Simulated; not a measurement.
**YMo15S32: geometry relaxation (part 4 of 4)**

The same run, continued: YMo15S32 (defect cell, 48 atoms in the cell); DFT PBE, scalar-relativistic, plane waves, PAW, spin-polarised; cutoff 420 eV, 2×1×1 k-mesh, Gaussian smearing of 0.05 eV, collinear spins. The structure derives from an entry of the Crystallography Open Database.

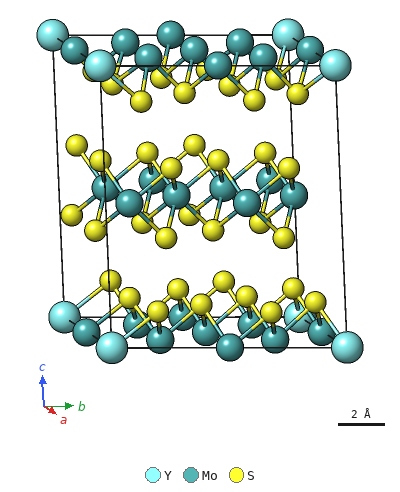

**Figure 1.** The geometry at step 5 of the log (ball-and-stick view of the cell of the calculation, seen slightly off an axis).

**Trajectory as extended XYZ (Å, eV, eV/Å), 5 of the 8 frames kept, from step=1 to step=8**
```
48
Lattice="6.3200 -0.0000 0.0000 0.0000 10.9466 0.0000 -1.5800 -0.9122 12.3000" Properties=species:S:1:pos:R:3:forces:R:3 step=1 energy=-107092.16084
Y    -0.0058    0.0095    0.0668   -1.1931  -0.4798  -2.3940
Mo    3.1795    0.0690    0.0249   -0.1597  -2.0066  -1.0119
Mo    1.5856    2.7396   -0.0197    0.2593   0.9969   0.7204
Mo    1.5800    0.9122    6.1500    0.0124  -0.0033   0.0857
Mo    4.7734    2.7397    0.0024   -1.0263   0.8799   0.2152
Mo    4.7400    0.9122    6.1500   -0.0134   0.0005   0.0571
Mo    3.1600    5.4733    0.0000   -0.1514  -0.0465   0.0656
Mo    3.1600    3.6489    6.1500    0.0044  -0.0004   0.0865
Mo    0.0000    5.4733    0.0000    0.1452   0.3011   0.0747
Mo    0.0000    3.6489    6.1500   -0.0002  -0.0055   0.0563
Mo    4.7332    8.1684    0.0054    0.0804   0.4256  -0.0854
Mo    4.7400    6.3855    6.1500    0.0101  -0.0040   0.0823
Mo    1.5691    8.2709    0.0828    0.7789  -1.3869  -2.0126
Mo    1.5800    6.3855    6.1500   -0.0126   0.0074   0.0611
Mo    0.0000    9.1221    6.1500    0.0011  -0.0483   0.0683
Mo    3.1600    9.1221    6.1500   -0.0044  -0.0292   0.0485
S     0.0000    0.0000    4.6125   -0.0027  -0.0080  -0.5192
S     3.1600    0.0000    4.6125   -0.0315  -0.0274  -0.5534
S     1.5800    2.7366    4.6125   -0.0157  -0.0073  -0.5332
S     1.5800    0.9122   10.7625    0.1843   0.0887  -0.7052
S     4.7400    2.7366    4.6125   -0.0223   0.0024  -0.5213
S     4.7391    0.9211   10.7932    0.1033   1.7494  -2.3258
S     3.1600    5.4733    4.6125   -0.0063   0.0085  -0.5331
S     3.1600    3.6489   10.7625   -0.0112   0.0817  -0.4472
S     0.0000    5.4733    4.6125   -0.0136   0.0069  -0.5285
S     0.0000    3.6489   10.7625    0.0902   0.1693  -0.5363
S     4.7400    8.2099    4.6125   -0.0317   0.0106  -0.5383
S     4.7400    6.3855   10.7625    0.2035   0.1988  -0.1536
S     1.5800    8.2099    4.6125    0.0051   0.0269  -0.5701
S     1.5800    6.3855   10.7625   -0.4435   0.1941  -0.0820
S    -0.0233    9.1190   10.7415    1.8488  -0.7125  -1.2622
S     3.1772    9.0988   10.7501   -1.6505  -0.6811  -1.4276
S     0.0000    0.0000    7.6936    0.0135   0.0071   0.4683
S     3.1600    0.0000    7.6936    0.0151   0.0067   0.4780
S     1.5800    2.7366    7.6936    0.0129   0.0113   0.4551
S     3.1600    1.8244    1.5436    0.1036   0.4914   0.6607
S     4.7400    2.7366    7.6936    0.0131   0.0033   0.4608
S     0.0008    1.8382    1.5483    0.2294   2.6732   2.2898
S     3.1600    5.4733    7.6936    0.0082   0.0103   0.4664
S     4.7400    4.5611    1.5436    0.0131   0.1286   0.3688
S     0.0000    5.4733    7.6936    0.0201   0.0054   0.4374
S     1.5800    4.5611    1.5436    0.1074   0.0134   0.2562
S     4.7400    8.2099    7.6936    0.0117   0.0157   0.4564
S     0.0000    7.2977    1.5436   -0.2252  -0.0732   0.9425
S     1.5800    8.2099    7.6936    0.0188   0.0167   0.4655
S     3.1600    7.2977    1.5436   -0.0318  -0.1135   0.8285
S     1.5762   10.1048    1.4892    2.9500  -1.5652   3.9733
S     4.7587   10.0257    1.5868   -2.1971  -1.3328   2.1113
48
Lattice="6.3200 -0.0000 0.0000 0.0000 10.9466 0.0000 -1.5800 -0.9122 12.3000" Properties=species:S:1:pos:R:3:forces:R:3 step=3 energy=-107094.44740
Y     0.0079    0.0478    0.0267   -0.0434  -0.2085  -0.0303
Mo    3.1633   -0.2133    0.0014    0.2207   0.5220  -0.0171
Mo    1.5902    2.9004    0.0028    0.0273  -0.6851  -0.0234
Mo    1.5760    0.9138    6.1610    0.0002  -0.0190  -0.0072
Mo    4.7245    2.8825    0.0039    0.0677  -0.5754  -0.0281
Mo    4.7334    0.9140    6.1589   -0.0045  -0.0133   0.0040
Mo    3.1725    5.5061   -0.0012    0.0033   0.2233  -0.0146
Mo    3.1538    3.6535    6.1622    0.0084  -0.0011  -0.0061
Mo    0.0037    5.5239    0.0026    0.0410   0.0139  -0.0235
Mo   -0.0042    3.6489    6.1549   -0.0054   0.0171   0.0124
Mo    4.7313    8.1237    0.0001    0.3091   0.5408   0.0418
Mo    4.7359    6.3852    6.1556   -0.0019   0.0214  -0.0025
Mo    1.6123    8.1127    0.0007   -0.3929   0.4518   0.0107
Mo    1.5762    6.3867    6.1512    0.0017   0.0200   0.0267
Mo   -0.0036    9.1196    6.1502   -0.0130  -0.0068  -0.0112
Mo    3.1543    9.1229    6.1514    0.0066  -0.0290   0.0025
S    -0.0067    0.0048    4.5919    0.0104   0.0066   0.0169
S     3.1518    0.0026    4.5908    0.0126  -0.0041   0.0162
S     1.5776    2.7377    4.5940   -0.0118  -0.0051   0.0184
S     1.5694    0.8463   10.8141   -0.0060   0.3382  -0.0681
S     4.7263    2.7394    4.5954    0.0230  -0.0063   0.0071
S     4.7436    1.1598   10.7126   -0.0099   0.0153  -0.0707
S     3.1552    5.4715    4.5910    0.0060  -0.0003   0.0167
S     3.1540    3.7452   10.7206    0.0170  -0.2527  -0.0304
S    -0.0069    5.4732    4.5899   -0.0010  -0.0216  -0.0061
S     0.0199    3.7607   10.7223   -0.0610  -0.2651  -0.0573
S     4.7309    8.2063    4.5896    0.0091   0.0233   0.0047
S     4.7454    6.3951   10.7210    0.0386  -0.2600  -0.0254
S     1.5763    8.2080    4.5835    0.0025   0.0016   0.0321
S     1.5979    6.3497   10.7106   -0.0503  -0.1152  -0.0266
S     0.0784    8.9626   10.6756    0.1483   0.1731  -0.0017
S     3.1082    8.9753   10.6679   -0.2515   0.1225   0.0622
S    -0.0031   -0.0044    7.7239   -0.0065   0.0163  -0.0288
S     3.1569   -0.0025    7.7278   -0.0042   0.0150  -0.0327
S     1.5758    2.7389    7.7279   -0.0065  -0.0078  -0.0116
S     3.1529    1.7535    1.4890   -0.0163   0.3633   0.0968
S     4.7384    2.7414    7.7225   -0.0015   0.0008  -0.0200
S     0.0073    2.0944    1.6069   -0.0421  -0.0044   0.1145
S     3.1570    5.4817    7.7234   -0.0069  -0.0202  -0.0229
S     4.7337    4.6611    1.5828    0.0006  -0.2456   0.0375
S    -0.0004    5.4763    7.7172   -0.0020  -0.0116  -0.0089
S     1.6078    4.6755    1.5824   -0.0674  -0.2571   0.0500
S     4.7377    8.2120    7.7184    0.0000   0.0015  -0.0379
S     0.0048    7.3043    1.5838    0.0456  -0.2270  -0.0067
S     1.5771    8.2103    7.7134    0.0010   0.0127   0.0229
S     3.1784    7.2557    1.5884   -0.0327  -0.0839   0.0331
S     1.6595    9.8503    1.6421    0.2624   0.2978   0.0108
S     4.6710    9.8758    1.6485   -0.2242   0.1282  -0.0179
48
Lattice="6.3200 -0.0000 0.0000 0.0000 10.9466 0.0000 -1.5800 -0.9122 12.3000" Properties=species:S:1:pos:R:3:forces:R:3 step=5 energy=-107094.61297
Y    -0.0032    0.0090    0.0073    0.0326  -0.0207  -0.0321
Mo    3.1918   -0.0896    0.0204    0.0235   0.0147  -0.0624
Mo    1.5786    2.8352    0.0176   -0.0229   0.0968  -0.0182
Mo    1.5802    0.9170    6.1457    0.0007  -0.0172  -0.0332
Mo    4.7193    2.8129    0.0167   -0.0403   0.1053  -0.0097
Mo    4.7378    0.9172    6.1435   -0.0058  -0.0011  -0.0189
Mo    3.1618    5.4865    0.0182   -0.0029  -0.0088  -0.0233
Mo    3.1582    3.6573    6.1498   -0.0079  -0.0233  -0.0517
Mo   -0.0037    5.4983    0.0157    0.0360  -0.0041   0.0463
Mo   -0.0015    3.6538    6.1438    0.0027   0.0064  -0.0230
Mo    4.7121    8.1582    0.0193   -0.1003  -0.0774  -0.0348
Mo    4.7395    6.3906    6.1455   -0.0083   0.0011  -0.0408
Mo    1.6221    8.1500    0.0201    0.1113  -0.0135  -0.0348
Mo    1.5791    6.3911    6.1427    0.0048  -0.0011  -0.0405
Mo    0.0001    9.1234    6.1377    0.0060   0.0043  -0.0135
Mo    3.1585    9.1252    6.1385   -0.0019  -0.0052  -0.0168
S    -0.0011    0.0064    4.5788   -0.0016   0.0078   0.0081
S     3.1571    0.0012    4.5754    0.0017   0.0419   0.0495
S     1.5787    2.7406    4.5826    0.0148   0.0211   0.0174
S     1.5595    0.9007   10.7919   -0.0119  -0.0956  -0.0260
S     4.7336    2.7418    4.5825   -0.0159   0.0235   0.0233
S     4.7369    1.1242   10.7037    0.0267  -0.0621  -0.0104
S     3.1587    5.4772    4.5817    0.0035   0.0010   0.0119
S     3.1473    3.6942   10.7439   -0.0177   0.0025   0.0233
S    -0.0032    5.4779    4.5803   -0.0047  -0.0053   0.0033
S     0.0050    3.7061   10.7420    0.0152   0.0261   0.0280
S     4.7357    8.2149    4.5752    0.0060  -0.0438   0.0349
S     4.7465    6.3838   10.7510   -0.0218   0.0802   0.0311
S     1.5807    8.2141    4.5712   -0.0088  -0.0363   0.0321
S     1.5850    6.3360   10.7264    0.0086   0.0320   0.1074
S     0.1264    9.0000   10.6863   -0.0379   0.0122   0.0241
S     3.0671    8.9930   10.6670    0.0330   0.0131   0.0079
S    -0.0003    0.0018    7.7068    0.0080  -0.0022   0.0227
S     3.1608    0.0027    7.7082   -0.0046  -0.0023   0.0461
S     1.5785    2.7419    7.7124    0.0068  -0.0051   0.0177
S     3.1434    1.8183    1.5483   -0.0086  -0.1186  -0.0307
S     4.7412    2.7455    7.7077   -0.0016  -0.0240   0.0139
S    -0.0023    2.0255    1.6305    0.0275   0.0198  -0.0269
S     3.1601    5.4826    7.7136   -0.0017   0.0035  -0.0118
S     4.7303    4.6005    1.5881   -0.0043   0.0622  -0.0034
S     0.0013    5.4789    7.7088    0.0078   0.0045  -0.0086
S     1.5867    4.6135    1.5910    0.0162   0.0790   0.0008
S     4.7416    8.2155    7.7056   -0.0014   0.0177   0.0208
S     0.0082    7.2981    1.5839   -0.0287   0.0495   0.0041
S     1.5805    8.2137    7.7001    0.0050   0.0240   0.0390
S     3.1682    7.2507    1.6072    0.0013   0.0177  -0.0178
S     1.7018    9.9296    1.6468   -0.0459  -0.1125  -0.0048
S     4.6589    9.9241    1.6702    0.0081  -0.0883  -0.0197
48
Lattice="6.3200 -0.0000 0.0000 0.0000 10.9466 0.0000 -1.5800 -0.9122 12.3000" Properties=species:S:1:pos:R:3:forces:R:3 step=6 energy=-107094.62111
Y    -0.0011    0.0107    0.0139    0.0199  -0.0185  -0.0005
Mo    3.1927   -0.0960    0.0092   -0.0059   0.0575  -0.0281
Mo    1.5752    2.8462    0.0079    0.0381  -0.0293  -0.0119
Mo    1.5800    0.9140    6.1531    0.0041   0.0075   0.0036
Mo    4.7145    2.8199    0.0079    0.0137   0.0094  -0.0120
Mo    4.7384    0.9149    6.1525   -0.0005  -0.0027  -0.0012
Mo    3.1626    5.4908    0.0092   -0.0122   0.0062  -0.0011
Mo    3.1579    3.6525    6.1526    0.0067   0.0250   0.0179
Mo   -0.0008    5.5078    0.0119   -0.0278  -0.0431  -0.0153
Mo   -0.0008    3.6517    6.1482   -0.0016  -0.0068   0.0110
Mo    4.7069    8.1569    0.0101   -0.0239   0.0213   0.0151
Mo    4.7397    6.3873    6.1493    0.0057   0.0046   0.0123
Mo    1.6270    8.1517    0.0115    0.0001  -0.0202   0.0154
Mo    1.5799    6.3887    6.1462   -0.0025  -0.0032   0.0144
Mo    0.0015    9.1210    6.1462   -0.0069  -0.0058  -0.0021
Mo    3.1591    9.1230    6.1468    0.0004  -0.0030   0.0048
S    -0.0015    0.0043    4.5868    0.0013  -0.0003  -0.0029
S     3.1580    0.0024    4.5870    0.0005  -0.0022  -0.0017
S     1.5795    2.7386    4.5880   -0.0039  -0.0098  -0.0023
S     1.5553    0.8932   10.7831   -0.0046  -0.0099   0.0031
S     4.7331    2.7401    4.5890    0.0041  -0.0114  -0.0024
S     4.7373    1.1179   10.6998   -0.0122   0.0232   0.0269
S     3.1593    5.4743    4.5857   -0.0014  -0.0051  -0.0022
S     3.1490    3.7001   10.7384    0.0048  -0.0005  -0.0018
S    -0.0031    5.4747    4.5839    0.0021   0.0016  -0.0031
S     0.0039    3.7160   10.7353    0.0045   0.0049  -0.0095
S     4.7369    8.2095    4.5846   -0.0002   0.0104  -0.0011
S     4.7449    6.3963   10.7476    0.0072  -0.0041  -0.0268
S     1.5807    8.2096    4.5802    0.0032   0.0112  -0.0031
S     1.5856    6.3416   10.7233   -0.0032  -0.0116  -0.0435
S     0.1212    9.0053   10.6824   -0.0286  -0.0065  -0.0131
S     3.0740    8.9989   10.6628    0.0244  -0.0140  -0.0093
S     0.0012   -0.0008    7.7164   -0.0022  -0.0022  -0.0044
S     3.1606    0.0003    7.7200   -0.0009  -0.0010  -0.0095
S     1.5796    2.7397    7.7185   -0.0040   0.0019   0.0015
S     3.1386    1.8030    1.5324   -0.0036   0.0198   0.0127
S     4.7414    2.7422    7.7138    0.0011   0.0060   0.0034
S    -0.0016    2.0403    1.6205   -0.0117   0.0001  -0.0037
S     3.1604    5.4793    7.7153   -0.0029  -0.0037   0.0039
S     4.7295    4.6112    1.5809    0.0028  -0.0076  -0.0017
S     0.0028    5.4775    7.7115   -0.0007  -0.0030   0.0030
S     1.5899    4.6266    1.5850    0.0023   0.0016   0.0037
S     4.7423    8.2134    7.7137   -0.0003  -0.0058  -0.0086
S     0.0054    7.3078    1.5768    0.0095   0.0102   0.0063
S     1.5821    8.2122    7.7100    0.0001  -0.0061  -0.0029
S     3.1680    7.2510    1.5994   -0.0005   0.0017   0.0172
S     1.7011    9.9134    1.6415    0.0232   0.0109   0.0242
S     4.6553    9.9102    1.6615   -0.0174   0.0022   0.0253
48
Lattice="6.3200 -0.0000 0.0000 0.0000 10.9466 0.0000 -1.5800 -0.9122 12.3000" Properties=species:S:1:pos:R:3:forces:R:3 step=8 energy=-107094.62261
Y    -0.0004    0.0046    0.0202   -0.0012   0.0090  -0.0067
Mo    3.1860   -0.0842    0.0023    0.0060   0.0263  -0.0036
Mo    1.5833    2.8428    0.0025   -0.0135   0.0126   0.0084
Mo    1.5805    0.9128    6.1575   -0.0007  -0.0006   0.0016
Mo    4.7185    2.8247    0.0024    0.0016  -0.0036   0.0074
Mo    4.7385    0.9131    6.1568    0.0005   0.0005  -0.0008
Mo    3.1614    5.4931    0.0020    0.0044  -0.0060   0.0031
Mo    3.1586    3.6522    6.1582   -0.0012  -0.0035   0.0008
Mo   -0.0018    5.5071    0.0046    0.0021   0.0061   0.0000
Mo   -0.0004    3.6497    6.1535    0.0011   0.0015  -0.0007
Mo    4.6995    8.1586    0.0056   -0.0080   0.0087   0.0094
Mo    4.7401    6.3859    6.1539   -0.0005  -0.0011   0.0000
Mo    1.6291    8.1529    0.0070    0.0102   0.0055   0.0079
Mo    1.5801    6.3869    6.1510    0.0006  -0.0002  -0.0004
Mo    0.0013    9.1191    6.1496    0.0001   0.0012   0.0003
Mo    3.1589    9.1212    6.1507    0.0008   0.0004  -0.0008
S    -0.0011    0.0031    4.5904    0.0005  -0.0001   0.0003
S     3.1581    0.0011    4.5912   -0.0002  -0.0009  -0.0023
S     1.5801    2.7370    4.5928   -0.0001  -0.0001   0.0002
S     1.5629    0.8947   10.7747   -0.0042  -0.0156  -0.0054
S     4.7336    2.7381    4.5938   -0.0001  -0.0011  -0.0007
S     4.7389    1.1152   10.7038    0.0032  -0.0007  -0.0035
S     3.1596    5.4725    4.5901   -0.0005   0.0001   0.0003
S     3.1491    3.7023   10.7311   -0.0005   0.0045  -0.0017
S    -0.0027    5.4729    4.5883    0.0006  -0.0008   0.0009
S     0.0048    3.7142   10.7291   -0.0006   0.0014  -0.0009
S     4.7368    8.2082    4.5882   -0.0003   0.0019  -0.0021
S     4.7432    6.3993   10.7429    0.0020   0.0046   0.0016
S     1.5810    8.2082    4.5840   -0.0004   0.0012  -0.0022
S     1.5832    6.3429   10.7137   -0.0033   0.0001  -0.0093
S     0.1138    9.0082   10.6771   -0.0035  -0.0086  -0.0003
S     3.0723    9.0028   10.6621    0.0067  -0.0090   0.0006
S     0.0014   -0.0029    7.7198   -0.0005  -0.0008  -0.0005
S     3.1607   -0.0017    7.7235   -0.0002  -0.0006  -0.0011
S     1.5799    2.7383    7.7232    0.0003   0.0011  -0.0006
S     3.1464    1.8078    1.5308   -0.0034  -0.0163   0.0007
S     4.7417    2.7405    7.7190   -0.0001   0.0016   0.0005
S     0.0002    2.0439    1.6148    0.0033   0.0052   0.0034
S     3.1605    5.4783    7.7204    0.0004   0.0018   0.0012
S     4.7296    4.6151    1.5750   -0.0031   0.0003  -0.0009
S     0.0029    5.4756    7.7162   -0.0003   0.0005   0.0003
S     1.5905    4.6269    1.5779    0.0014  -0.0041  -0.0029
S     4.7422    8.2117    7.7170    0.0002  -0.0003  -0.0006
S     0.0039    7.3104    1.5694    0.0012   0.0042  -0.0046
S     1.5818    8.2103    7.7138   -0.0003  -0.0010  -0.0010
S     3.1660    7.2507    1.5968   -0.0025  -0.0024   0.0016
S     1.7043    9.9136    1.6434    0.0089  -0.0115   0.0014
S     4.6446    9.9110    1.6595   -0.0065  -0.0114   0.0016
```

**Key numbers**

- outcome: converged
- electrons treated: 413
- free energy: −107094.6226 eV
- Fermi energy: 10.652 eV
- net moment of the cell: −0.01 μB
- integrated absolute moment: 1.03 μB
- final volume: 850.94 Å³
- largest force (length of the vector) at the end: 0.027 eV/Å
- hardware: 4 threads of Arm Neoverse N1, 98 GiB of memory available, shared host
- wall time: 16 min (CPU time 61 min)
- peak memory: 3.6 GiB

**Remarks**

The electronic state found may not be the lowest one. Notes on the run: a screening estimate came out negative during mixing; starting moments were lost or changed. The k-point mesh may be coarse for a cell of this size, so the results may not be converged.
